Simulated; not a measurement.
# C2H7BOSe: a spread of methods and bases

How do the results and run time of C2H7BOSe respond when the settings are drawn wide?

The runs use an electronic-structure code, Gaussian basis; the settings change from run to run.

## Step 1: The molecule

An earlier PBE0-D4 in a triple-zeta def2 set relaxation fixed the geometry.

12 atoms, charge 0, spin multiplicity 1.

Atoms are counted from 1 here; the program's logs count them from 0.

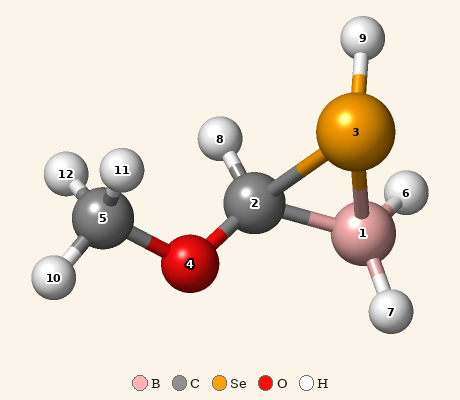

The geometry (boron pink, carbon grey, selenium orange, oxygen red, hydrogen white); atoms are numbered from 1 in the order of the file.

Coordinates:

```xyz
12
charge 0, multiplicity 1
B    -0.1849    1.4059    1.2336
C    -0.3090    0.4092    0.0629
Se    0.3533   -0.6006    1.8813
O     0.5990    0.3348   -0.9121
C     0.5572   -0.8366   -1.7052
H    -1.1831    1.7347    1.8027
H     0.8143    2.0602    1.2967
H    -1.2430   -0.1160   -0.1547
H    -0.9913   -1.0504    2.2656
H     1.2471   -0.6869   -2.5336
H     0.8698   -1.7012   -1.1106
H    -0.4525   -1.0081   -2.0926
```

## Step 2: PBE-QIDH/def2-mTZVPP

Set apart from the defaults: unrestricted orbitals.

File in.yaml:

```yaml
crystal:
  periodic: [false, false, false]
  atoms:
    - {symbol: B, position_ang: [-0.184862, 1.405886, 1.233588]}
    - {symbol: C, position_ang: [-0.309015, 0.409220, 0.062942]}
    - {symbol: Se, position_ang: [0.353299, -0.600621, 1.881292]}
    - {symbol: O, position_ang: [0.599036, 0.334796, -0.912062]}
    - {symbol: C, position_ang: [0.557238, -0.836649, -1.705240]}
    - {symbol: H, position_ang: [-1.183087, 1.734656, 1.802679]}
    - {symbol: H, position_ang: [0.814311, 2.060235, 1.296657]}
    - {symbol: H, position_ang: [-1.242963, -0.115970, -0.154658]}
    - {symbol: H, position_ang: [-0.991315, -1.050448, 2.265635]}
    - {symbol: H, position_ang: [1.247105, -0.686885, -2.533566]}
    - {symbol: H, position_ang: [0.869760, -1.701248, -1.110628]}
    - {symbol: H, position_ang: [-0.452507, -1.008071, -2.092640]}
basis:
  gaussian: {orbitals: def2-mTZVPP}
magnetization: {spin_polarized: true, initial_magnetization: 0}
hamiltonian: {xc: {name: PBE-QIDH}}
```

The run is started by

```
> dft run in.yaml --threads 4 --pin off --events-out ev --progress --plain --max-ram 10444MiB
```

What it wrote:

```text
Functional definition: PBE-QIDH
  name "PBE-QIDH"
  cite "Brémond, Sancho-García, Pérez-Jiménez & Adamo, J. Chem. Phys. 141, 031101 (2014) doi:10.1063/1.4890314"
  cite "Perdew, Burke & Ernzerhof, Phys. Rev. Lett. 77, 3865 (1996) doi:10.1103/PhysRevLett.77.3865"
  parameter a = 3^(-1/3)
  parameter c = 1/3
  exchange = (1 - a)*pbe_x + a*exact_x
  correlation = (1 - c)*pbe_c + c*(mp2_os + mp2_ss)
1409 factors; integrals over basis functions are off by at most 1.1e-3 eV
mean field evaluation 1: about -70225.9604 eV, gradient 2.4e1 eV
mean field evaluation 2: about -70226.0027 eV, gradient 2.4e1 eV
mean field evaluation 4: about -70228.9678 eV, gradient 3.4e0 eV
mean field evaluation 8: about -70229.0173 eV, gradient 8.4e-2 eV
mean field evaluation 16: about -70229.0174 eV, gradient 4.9e-5 eV
mean field -70229.01736392 eV, -2580.8687851865 hartree, gradient 3.9e-6 eV, S^2 0.000000; 0 other end points of the search recorded, 0 dependent functions left out
13 core orbitals not correlated: weight in the atoms' cores, before any rotation towards them, 1.000 or more for the frozen orbitals, at most 0.000 for the correlated occupied ones
reference -70229.01737734 eV, -2580.8687856795 hartree; 20, 20 occupied and 119, 119 virtual orbitals, 1409 factors
second order -25.54279504 eV of doubles, -0.00000000 eV of singles
Total energy: -70237.53164235 eV, -2581.1816791476 hartree
```

Run time: 1.9 s. Hardware: 4 threads of AMD EPYC 9R45, shared host; peak memory 0.57 GiB.

⟨S²⟩ 0.000.

## Step 3: PBE-QIDH/aug-cc-pVDZ

Options: charge -1, multiplicity 2.

Edit in.yaml of step 2 so:

```diff
@@ -16,4 +16,6 @@
 basis:
-  gaussian: {orbitals: def2-mTZVPP}
-magnetization: {spin_polarized: true, initial_magnetization: 0}
+  gaussian: {orbitals: aug-cc-pVDZ}
+total_charge: -1
+magnetization: {spin_polarized: true, initial_magnetization: 1}
 hamiltonian: {xc: {name: PBE-QIDH}}
+output: {forces: true}
```

The command is unchanged.

What it wrote:

```text
Functional definition: PBE-QIDH
  name "PBE-QIDH"
  cite "Brémond, Sancho-García, Pérez-Jiménez & Adamo, J. Chem. Phys. 141, 031101 (2014) doi:10.1063/1.4890314"
  cite "Perdew, Burke & Ernzerhof, Phys. Rev. Lett. 77, 3865 (1996) doi:10.1103/PhysRevLett.77.3865"
  parameter a = 3^(-1/3)
  parameter c = 1/3
  exchange = (1 - a)*pbe_x + a*exact_x
  correlation = (1 - c)*pbe_c + c*(mp2_os + mp2_ss)
1919 factors; integrals over basis functions are off by at most 7.4e-4 eV
mean field evaluation 1: about -70224.1251 eV, gradient 1.8e1 eV
mean field evaluation 2: about -70224.1533 eV, gradient 1.8e1 eV
mean field evaluation 4: about -70226.3859 eV, gradient 3.1e0 eV
mean field evaluation 8: about -70226.4911 eV, gradient 4.9e-1 eV
mean field evaluation 16: about -70226.7180 eV, gradient 6.4e-1 eV
mean field evaluation 32: about -70226.7896 eV, gradient 7.1e-5 eV
mean field evaluation 64: about -70226.7826 eV, gradient 2.2e-1 eV
mean field -70226.78963806 eV, -2580.7869177711 hartree, gradient 3.8e-6 eV, S^2 0.750149; 6 other end points of the search recorded, 0 dependent functions left out
13 core orbitals not correlated: weight in the atoms' cores, before any rotation towards them, 1.000 or more for the frozen orbitals, at most 0.000 for the correlated occupied ones
reference -70226.78965419 eV, -2580.7869183637 hartree; 21, 20 occupied and 157, 158 virtual orbitals, 1919 factors
second order -23.25587365 eV of doubles, -0.00000000 eV of singles
the calculation of the forces begins
Total energy: -70234.54161207 eV, -2581.0717975615 hartree
Atom 0 at    -0.184862     1.405886     1.233588 Å, force     0.072298    -0.060878     0.020670 eV/Å
Atom 1 at    -0.309015     0.409220     0.062942 Å, force    -0.192704    -0.115546     0.071102 eV/Å
Atom 2 at     0.353299    -0.600621     1.881292 Å, force     0.259120     0.095912    -0.070083 eV/Å
Atom 3 at     0.599036     0.334796    -0.912062 Å, force     0.319691     0.288440    -0.033430 eV/Å
Atom 4 at     0.557238    -0.836649    -1.705240 Å, force    -0.114701    -0.105071     0.021172 eV/Å
Atom 5 at    -1.183087     1.734656     1.802679 Å, force    -0.117261     0.049374     0.052101 eV/Å
Atom 6 at     0.814311     2.060235     1.296657 Å, force     0.143206     0.147286     0.009372 eV/Å
Atom 7 at    -1.242963    -0.115970    -0.154658 Å, force    -0.123703    -0.107984     0.022196 eV/Å
Atom 8 at    -0.991315    -1.050448     2.265635 Å, force    -0.261885    -0.096472    -0.019549 eV/Å
Atom 9 at     1.247105    -0.686885    -2.533566 Å, force     0.102090     0.033416    -0.122505 eV/Å
Atom 10 at     0.869760    -1.701248    -1.110628 Å, force     0.010799    -0.095150     0.073216 eV/Å
Atom 11 at    -0.452507    -1.008071    -2.092640 Å, force    -0.096948    -0.033326    -0.024261 eV/Å
Dipole moment:     1.287848     0.493348     0.971988 e Å
```

It took 25 s on 4 threads of AMD EPYC 9R45, shared host; peak memory 1.2 GiB.

Largest force 0.432 eV/Å, ⟨S²⟩ 0.750.

## Step 4: RPA/def2-TZVPD

Set apart from the defaults: multiplicity 3, atoms shaken by 0.03 Å, a point charge of 2.00 e beside it.

File in.yaml:

```yaml
crystal:
  periodic: [false, false, false]
  atoms:
    - {symbol: B, position_ang: [-0.249722, 1.420453, 1.193616]}
    - {symbol: C, position_ang: [-0.308390, 0.421800, 0.002711]}
    - {symbol: Se, position_ang: [0.329391, -0.584187, 1.921323]}
    - {symbol: O, position_ang: [0.563817, 0.323569, -0.927754]}
    - {symbol: C, position_ang: [0.597658, -0.840176, -1.719456]}
    - {symbol: H, position_ang: [-1.179331, 1.722334, 1.758450]}
    - {symbol: H, position_ang: [0.833706, 2.049386, 1.307994]}
    - {symbol: H, position_ang: [-1.278873, -0.114418, -0.113228]}
    - {symbol: H, position_ang: [-0.960468, -1.047216, 2.217080]}
    - {symbol: H, position_ang: [1.206222, -0.704880, -2.581189]}
    - {symbol: H, position_ang: [0.872314, -1.714446, -1.113658]}
    - {symbol: H, position_ang: [-0.438407, -0.981959, -2.080284]}
basis:
  gaussian: {orbitals: def2-TZVPD, point_charges: [{charge: 2.00, position_ang: [5.095, 0.335, -0.785]}]}
magnetization: {spin_polarized: true, initial_magnetization: 2}
hamiltonian: {xc: {name: HF}}
correlation: {method: rpa}
```

Launched as before.

What it wrote:

```text
Functional definition: HF
  name "HF"
  cite "Fock, Z. Phys. 61, 126 (1930) doi:10.1007/BF01340294"
  parent pbe
  exchange = exact_x
  correlation = 0
1847 factors; integrals over basis functions are off by at most 8.0e-4 eV
mean field evaluation 1: about -70179.2466 eV, gradient 2.7e1 eV
mean field evaluation 2: about -70179.2476 eV, gradient 2.7e1 eV
mean field evaluation 4: about -70184.1893 eV, gradient 4.8e0 eV
mean field evaluation 8: about -70184.3601 eV, gradient 2.5e-1 eV
mean field evaluation 16: about -70184.1660 eV, gradient 1.2e0 eV
a density is far from that of the atoms, so the factors are made again for it
1981 factors; integrals over basis functions are off by at most 7.8e-4 eV
mean field evaluation 32: about -70184.3608 eV, gradient 6.1e-2 eV
mean field evaluation 64: about -70184.3405 eV, gradient 4.4e-1 eV
mean field -70184.36227176 eV, -2579.2277408177 hartree, gradient 2.3e-6 eV, S^2 2.014146; 5 other end points of the search recorded, 0 dependent functions left out
13 core orbitals not correlated: weight in the atoms' cores, before any rotation towards them, 1.000 or more for the frozen orbitals, at most 0.000 for the correlated occupied ones
reference -70184.36227176 eV, -2579.2277408177 hartree; 21, 19 occupied and 237, 239 virtual orbitals, 1981 factors
Total energy: -70213.97038310 eV, -2580.3158188404 hartree
```

Run time: 20 s. Hardware: 4 threads of AMD EPYC 9R45, shared host; peak memory 1.1 GiB.

⟨S²⟩ 2.014.

## Step 5: MP2/def2-TZVPP

This run has multiplicity 3, coordinates scaled by 0.96, a point charge of -1.00 e beside it, relativity set to scalar, the search for lower states set to light.

File in.yaml:

```yaml
crystal:
  periodic: [false, false, false]
  atoms:
    - {symbol: B, position_ang: [-0.177467, 1.349651, 1.184245]}
    - {symbol: C, position_ang: [-0.296655, 0.392852, 0.060425]}
    - {symbol: Se, position_ang: [0.339167, -0.576596, 1.806040]}
    - {symbol: O, position_ang: [0.575075, 0.321404, -0.875580]}
    - {symbol: C, position_ang: [0.534949, -0.803183, -1.637030]}
    - {symbol: H, position_ang: [-1.135764, 1.665269, 1.730572]}
    - {symbol: H, position_ang: [0.781739, 1.977826, 1.244790]}
    - {symbol: H, position_ang: [-1.193244, -0.111331, -0.148472]}
    - {symbol: H, position_ang: [-0.951663, -1.008430, 2.175009]}
    - {symbol: H, position_ang: [1.197220, -0.659410, -2.432224]}
    - {symbol: H, position_ang: [0.834970, -1.633199, -1.066203]}
    - {symbol: H, position_ang: [-0.434406, -0.967748, -2.008934]}
basis:
  gaussian: {orbitals: def2-TZVPP, point_charges: [{charge: -1.00, position_ang: [4.955, -0.656, -0.550]}]}
magnetization: {spin_polarized: true, initial_magnetization: 2}
hamiltonian: {xc: {name: HF}, pseudopotentials: {relativity: scalar}}
correlation: {method: mp2}
scf: {lower_state_search: light}
output: {forces: true}
```

Same command.

What it wrote:

```text
Functional definition: HF
  name "HF"
  cite "Fock, Z. Phys. 61, 126 (1930) doi:10.1007/BF01340294"
  parent pbe
  exchange = exact_x
  correlation = 0
1617 factors; integrals over basis functions are off by at most 1.0e-3 eV
mean field evaluation 1: about -70775.6112 eV, gradient 2.6e1 eV
mean field evaluation 2: about -70775.6184 eV, gradient 2.6e1 eV
mean field evaluation 4: about -70779.8672 eV, gradient 4.4e0 eV
mean field evaluation 8: about -70780.1206 eV, gradient 4.1e-1 eV
mean field evaluation 16: about -70780.1519 eV, gradient 2.5e-6 eV
mean field evaluation 32: about -70775.9588 eV, gradient 6.9e0 eV
mean field evaluation 64: about -70780.1519 eV, gradient 1.9e-4 eV
mean field -70780.15189023 eV, -2601.1226054560 hartree, gradient 2.5e-6 eV, S^2 2.031190; 6 other end points of the search recorded, 0 dependent functions left out
13 core orbitals not correlated: weight in the atoms' cores, before any rotation towards them, 1.000 or more for the frozen orbitals, at most 0.000 for the correlated occupied ones
reference -70780.15189023 eV, -2601.1226054560 hartree; 21, 19 occupied and 236, 238 virtual orbitals, 1617 factors
second order -26.03333459 eV of doubles, -0.00000000 eV of singles
the calculation of the forces begins
Total energy: -70806.18522483 eV, -2602.0793128563 hartree
Relativity: scalar
Atom 0 at    -0.177467     1.349651     1.184245 Å, force     0.526232     0.237583     1.501186 eV/Å
Atom 1 at    -0.296655     0.392852     0.060425 Å, force    -4.013859     2.440417    -3.552051 eV/Å
Atom 2 at     0.339167    -0.576596     1.806040 Å, force     3.564719    -1.822529     4.346515 eV/Å
Atom 3 at     0.575075     0.321404    -0.875580 Å, force     2.651715     1.581926    -0.039928 eV/Å
Atom 4 at     0.534949    -0.803183    -1.637030 Å, force     0.157922    -0.978355    -0.914207 eV/Å
Atom 5 at    -1.135764     1.665269     1.730572 Å, force    -1.090470     0.331316     0.505009 eV/Å
Atom 6 at     0.781739     1.977826     1.244790 Å, force     0.943288     0.654659    -0.008452 eV/Å
Atom 7 at    -1.193244    -0.111331    -0.148472 Å, force    -1.409513    -1.025853    -0.377255 eV/Å
Atom 8 at    -0.951663    -1.008430     2.175009 Å, force    -1.250902    -0.044531    -0.313297 eV/Å
Atom 9 at     1.197220    -0.659410    -2.432224 Å, force     1.061489     0.043959    -1.151129 eV/Å
Atom 10 at     0.834970    -1.633199    -1.066203 Å, force     0.497919    -1.157480     0.599028 eV/Å
Atom 11 at    -0.434406    -0.967748    -2.008934 Å, force    -1.560693    -0.208443    -0.554812 eV/Å
Dipole moment:     0.182612    -0.610958    -0.433829 e Å
```

It took 18 s on 4 threads of AMD EPYC 9R45, shared host; peak memory 1.2 GiB.

Largest force 5.909 eV/Å, dipole 3.70 D, ⟨S²⟩ 2.031.

## Step 6: r2SCAN0/pcseg-2

Options: multiplicity 3, D3(BJ) with three-body dispersion.

File in.yaml:

```yaml
crystal:
  periodic: [false, false, false]
  atoms:
    - {symbol: B, position_ang: [-0.184862, 1.405886, 1.233588]}
    - {symbol: C, position_ang: [-0.309015, 0.409220, 0.062942]}
    - {symbol: Se, position_ang: [0.353299, -0.600621, 1.881292]}
    - {symbol: O, position_ang: [0.599036, 0.334796, -0.912062]}
    - {symbol: C, position_ang: [0.557238, -0.836649, -1.705240]}
    - {symbol: H, position_ang: [-1.183087, 1.734656, 1.802679]}
    - {symbol: H, position_ang: [0.814311, 2.060235, 1.296657]}
    - {symbol: H, position_ang: [-1.242963, -0.115970, -0.154658]}
    - {symbol: H, position_ang: [-0.991315, -1.050448, 2.265635]}
    - {symbol: H, position_ang: [1.247105, -0.686885, -2.533566]}
    - {symbol: H, position_ang: [0.869760, -1.701248, -1.110628]}
    - {symbol: H, position_ang: [-0.452507, -1.008071, -2.092640]}
basis:
  gaussian: {orbitals: pcseg-2}
magnetization: {spin_polarized: true, initial_magnetization: 2}
hamiltonian: {xc: {name: r2SCAN0}, dispersion: d3bjatm}
output: {forces: true}
```

The command is unchanged.

What it wrote:

```text
Functional definition: r2SCAN0
  name "r2SCAN0"
  cite "Bursch, Neugebauer, Ehlert & Grimme, J. Chem. Phys. 156, 134105 (2022) doi:10.1063/5.0086040"
  cite "Furness, Kaplan, Ning, Perdew & Sun, J. Phys. Chem. Lett. 11, 8208 (2020) doi:10.1021/acs.jpclett.0c02405"
  cite "Furness, Kaplan, Ning, Perdew & Sun, J. Phys. Chem. Lett. 11, 9248 (2020) doi:10.1021/acs.jpclett.0c03077"
  parent r2scan
  parameter a = 0.25
  parameter k0 = 0.174
  parameter k1 = 0.065
  parameter a1 = 4.9479
  exchange = (1 - a)*r2scan_x(k0 = k0, k1 = k1, a1 = a1) + a*exact_x
  correlation = r2scan_c
1417 factors; their error is unknown
mean field evaluation 1: about -70245.1241 eV, gradient 4.2e1 eV
mean field evaluation 2: about -70215.8164 eV, gradient 7.7e1 eV
mean field evaluation 4: about -70254.5284 eV, gradient 5.9e0 eV
mean field evaluation 8: about -70254.7770 eV, gradient 5.1e-1 eV
mean field evaluation 16: about -70255.0347 eV, gradient 2.7e-2 eV
mean field evaluation 32: about -70255.0347 eV, gradient 2.4e-5 eV
mean field -70255.03474307 eV, -2581.8249062347 hartree, gradient 2.4e-5 eV, S^2 2.015398; 2 other end points of the search recorded, 0 dependent functions left out
the calculation of the forces begins
reference -70255.03476065 eV, -2581.8249068811 hartree; 34, 32 occupied and 227, 229 virtual orbitals, 1417 factors
Total energy: -70255.11959374 eV, -2581.8280244395 hartree
Atom 0 at    -0.184862     1.405886     1.233588 Å, force     0.456804    -0.343803     0.441268 eV/Å
Atom 1 at    -0.309015     0.409220     0.062942 Å, force    -3.200370     2.180483    -3.659766 eV/Å
Atom 2 at     0.353299    -0.600621     1.881292 Å, force     2.044046    -1.522213     4.029693 eV/Å
Atom 3 at     0.599036     0.334796    -0.912062 Å, force     0.849795    -0.418524     0.098424 eV/Å
Atom 4 at     0.557238    -0.836649    -1.705240 Å, force    -0.020504    -0.098089    -0.182406 eV/Å
Atom 5 at    -1.183087     1.734656     1.802679 Å, force     0.028551    -0.109236    -0.106032 eV/Å
Atom 6 at     0.814311     2.060235     1.296657 Å, force    -0.074988    -0.089461    -0.049095 eV/Å
Atom 7 at    -1.242963    -0.115970    -0.154658 Å, force     0.141327    -0.055761    -0.112817 eV/Å
Atom 8 at    -0.991315    -1.050448     2.265635 Å, force    -0.164617     0.219828    -0.494656 eV/Å
Atom 9 at     1.247105    -0.686885    -2.533566 Å, force    -0.125601    -0.048330     0.179029 eV/Å
Atom 10 at     0.869760    -1.701248    -1.110628 Å, force    -0.078933     0.202615    -0.230155 eV/Å
Atom 11 at    -0.452507    -1.008071    -2.092640 Å, force     0.144490     0.082491     0.086513 eV/Å
Dipole moment:    -0.144214    -0.584393    -0.280402 e Å
```

It took 7.5 s on 4 threads of AMD EPYC 9R45, shared host; peak memory 1 GiB.

Largest force 5.328 eV/Å, dipole 3.19 D, ⟨S²⟩ 2.015.

## Step 7: r2SCAN50/aug-cc-pVDZ

Options: multiplicity 3, a point charge of -1.00 e beside it, D3(BJ) with three-body dispersion.

Edit in.yaml of step 6 so:

```diff
@@ -16,5 +16,5 @@
 basis:
-  gaussian: {orbitals: pcseg-2}
+  gaussian: {orbitals: aug-cc-pVDZ, point_charges: [{charge: -1.00, position_ang: [4.494, 0.831, -0.451]}]}
 magnetization: {spin_polarized: true, initial_magnetization: 2}
-hamiltonian: {xc: {name: r2SCAN0}, dispersion: d3bjatm}
+hamiltonian: {xc: {name: r2SCAN50}, dispersion: d3bjatm}
 output: {forces: true}
```

Same command.

What it wrote:

```text
Functional definition: r2SCAN50
  name "r2SCAN50"
  cite "Bursch, Neugebauer, Ehlert & Grimme, J. Chem. Phys. 156, 134105 (2022) doi:10.1063/5.0086040"
  cite "Furness, Kaplan, Ning, Perdew & Sun, J. Phys. Chem. Lett. 11, 8208 (2020) doi:10.1021/acs.jpclett.0c02405"
  cite "Furness, Kaplan, Ning, Perdew & Sun, J. Phys. Chem. Lett. 11, 9248 (2020) doi:10.1021/acs.jpclett.0c03077"
  parent r2scan
  parameter a = 0.5
  parameter k0 = 0.174
  parameter k1 = 0.065
  parameter a1 = 4.9479
  exchange = (1 - a)*r2scan_x(k0 = k0, k1 = k1, a1 = a1) + a*exact_x
  correlation = r2scan_c
1919 factors; integrals over basis functions are off by at most 7.4e-4 eV
mean field evaluation 1: about -70244.5509 eV, gradient 3.4e1 eV
mean field evaluation 2: about -70237.9023 eV, gradient 4.8e1 eV
mean field evaluation 4: about -70251.2442 eV, gradient 3.9e0 eV
mean field evaluation 8: about -70251.4057 eV, gradient 4.0e-1 eV
mean field evaluation 16: about -70251.4350 eV, gradient 5.1e-2 eV
mean field evaluation 32: about -70251.4352 eV, gradient 4.6e-5 eV
mean field -70251.43520852 eV, -2581.6926257801 hartree, gradient 4.6e-5 eV, S^2 2.018071; 0 other end points of the search recorded, 0 dependent functions left out
the calculation of the forces begins
reference -70251.43523371 eV, -2581.6926267058 hartree; 34, 32 occupied and 157, 159 virtual orbitals, 1919 factors
Total energy: -70251.52947613 eV, -2581.6960900507 hartree
Atom 0 at    -0.184862     1.405886     1.233588 Å, force     0.567399    -0.306451     0.331824 eV/Å
Atom 1 at    -0.309015     0.409220     0.062942 Å, force    -2.747983     2.284300    -4.211598 eV/Å
Atom 2 at     0.353299    -0.600621     1.881292 Å, force     2.022334    -1.649554     4.118420 eV/Å
Atom 3 at     0.599036     0.334796    -0.912062 Å, force     0.360579    -0.651764     0.218883 eV/Å
Atom 4 at     0.557238    -0.836649    -1.705240 Å, force     0.078507     0.241557     0.059671 eV/Å
Atom 5 at    -1.183087     1.734656     1.802679 Å, force    -0.171180    -0.080135     0.005792 eV/Å
Atom 6 at     0.814311     2.060235     1.296657 Å, force    -0.021410    -0.066892    -0.029204 eV/Å
Atom 7 at    -1.242963    -0.115970    -0.154658 Å, force     0.020518    -0.167102    -0.119002 eV/Å
Atom 8 at    -0.991315    -1.050448     2.265635 Å, force    -0.084381     0.218373    -0.439721 eV/Å
Atom 9 at     1.247105    -0.686885    -2.533566 Å, force     0.010917    -0.001847     0.189156 eV/Å
Atom 10 at     0.869760    -1.701248    -1.110628 Å, force     0.008676     0.170351    -0.167723 eV/Å
Atom 11 at    -0.452507    -1.008071    -2.092640 Å, force    -0.035645     0.094057     0.064493 eV/Å
Dipole moment:     0.177652    -0.498419    -0.382036 e Å
```

It took 7 s on 4 threads of AMD EPYC 9R45, shared host; peak memory 0.97 GiB.

Largest force 5.523 eV/Å, dipole 3.13 D, ⟨S²⟩ 2.018.

(Part 1 of 2 ends here.)
